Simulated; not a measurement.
## CoSi2 (Fm-3m): energy less the reference against volume, fitted and tested on a withheld row

The database entry behind the starting cell differs from later determinations by our own check (0.1 to 0.3 % short, probably kX units), so it need not match the best structure at ambient conditions.

System: CoSi2 (Fm-3m), 2 Si and 1 Co in the cell. From the study “CoSi2 (Fm-3m): zone-centre modes under pressure”.

Method: DFT LDA, scalar-relativistic, plane waves, PAW; PAW set soft_1. Settings shared by all rows: cutoff 420 eV. The runs are without spin polarisation, although the cell has an odd electron count. The PAW files were made for PBE; the program adapts parts of them to the functional of the run, but their partial waves stay those of PBE, an approximation that was not tested in this session. Only the zone centre was solved, so an instability at another wavevector cannot show here.

Each row is one cell with its response, relaxed at fixed volume as far as symmetry leaves anything free; energies are extrapolated to zero smearing, and E0 is that at rest; shape and atoms are relaxed in each cell where symmetry leaves them free; all runs use 16×16×16 k points and Methfessel-Paxton smearing of 0.2 eV.

The table, with one value held back:

```csv
volume (Å³/atom),energy less the reference (meV/atom)
11.003,94.07
11.247,57.89
11.492,31.33
11.736,13.41
11.981,3.23
12.103,0.80
12.225,0.00
12.47,2.99
12.714,?
12.959,25.14
```

Q: Choose a law, fit it, and give the withheld energy less the reference (volume = 12.714 Å³/atom).

**Law.** Energy against volume follows the Birch–Murnaghan form, which is a polynomial in the Eulerian strain: third order, a cubic in t = (V/12.103)^(−2/3) − 1. In symbols, E = c0 + c1 t + c2 t² + c3 t³, with energy less the reference in meV/atom.

**Fit.** Least squares on 9 rows gives c0 = 0.79756, c1 = 237.967, c2 = 17793 and c3 = 3984.98.

```csv
volume (Å³/atom),t,computed,fit,computed − fit
11.003,0.065585,94.07,94.063,0.007
11.247,0.050117,57.89,57.916,-0.026
11.492,0.035138,31.33,31.301,0.029
11.736,0.02074,13.41,13.423,-0.013
11.981,0.0067771,3.23,3.229,0.001
12.103,0,0.80,0.798,0.002
12.225,-0.0066641,0.00,0.001,-0.001
12.47,-0.019718,2.99,2.993,-0.003
12.959,-0.044536,25.14,25.139,0.001
```

The slope vanishes at t = -0.006702, so the minimum lies at V = 12.103 × (1 + t)^(−3/2) = 12.23 Å³/atom. There B = V d²E/dV² = (4/9)(1 + t)² (d²E/dt²) / V = 204 GPa.

**Prediction.** At volume = 12.714 Å³/atom, t = -0.0323, so the law predicts 11.541 meV/atom. The computed value is 11.57 meV/atom, 0.029 above the prediction. The row lies between fitted rows, so this is an interpolation. The miss is 2.1 times the rms residual of the fit, 0.014.

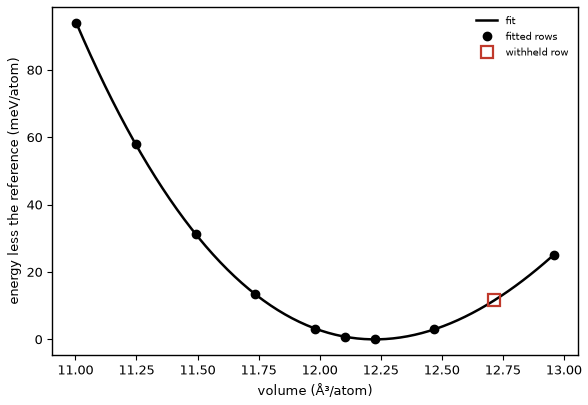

The rows, the fitted law and the withheld row.

Wall times in the study that this comes from, which may hold more runs than are used here (LDA, CoSi2, 3 atoms, cutoff 420 eV), all on 4 threads of AMD EPYC 7B13 (Zen 3), shared host:

| run | k-mesh | runs | wall time |
| --- | --- | --- | --- |
| cell relaxation | 6×6×6 | 1 | 1.3 s |
| cell relaxation | 14×14×14 | 1 | 4.1 s |
| cell relaxation | 16×16×16 | 1 | 5 s |
| DFPT phonons | 16×16×16 | 10 | 13 to 15 s each |
| SCF | 16×16×16 | 9 | 1.4 to 1.7 s each |

[Logs are printed without paths, hosts, clocks, repeated set-up lines and the standing remarks that a program may print on its own settings, such as how far it seeks lower states.]

[Hosts, paths, dates, database ids (printed as entryN), source tags and the programs' standing remarks are cut or masked in the printed files.]
